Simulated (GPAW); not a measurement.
# BP with and without local fields

BP (space group F4̄3m, No. 216); a = 4.538 Å. The response was computed with LDA in GPAW, with local fields in the random-phase approximation (RPA), on a mesh of 18 × 18 × 18 k-points, with Lorentzian lines of 0.20 eV full width, widened afterwards by a Gaussian of 0.32 eV to dampen the ripples of the k-mesh.

An outer field makes the electrons answer unevenly within the cell, and that unevenness acts back on them. Leaving it out gives the dashed curve.

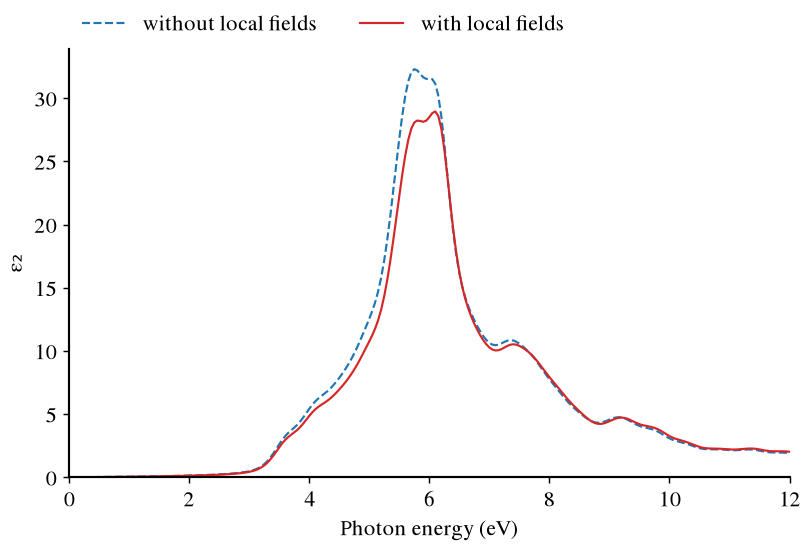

Local fields take the electrons' dielectric constant ε∞ from 9.56 to 8.95, a change of −6.4 %. Over the range shown they shrink the area under ε₂ by 7 %.

Weak waves in the curves can still stem from the k-mesh. The attraction between electron and hole is left out; it would move strength to lower energies. The smallest gap of all, 1.20 eV on the mesh, is indirect; the weak absorption that sets in there needs phonons and is missing here. LDA as a rule gives too small gaps, so direct absorption probably starts at a higher energy in the real crystal.

Wall times in the study that this comes from, which may hold more runs than are used here (GPAW, LDA, BP, 2 atoms, cutoff 450 eV), all on 1 thread of Intel Xeon 6975P-C (Granite Rapids), shared host:

| run | k-mesh | local-field cutoff | wall time |
| --- | --- | --- | --- |
| SCF | 8×8×8 | – | 1.9 s |
| states at fixed density | 18×18×18 | – | 17 s |
| dielectric function | 18×18×18 | 60 eV | 3.3 s |

Each time is that of one step. Some steps read the files of earlier runs, which need not all be listed here.
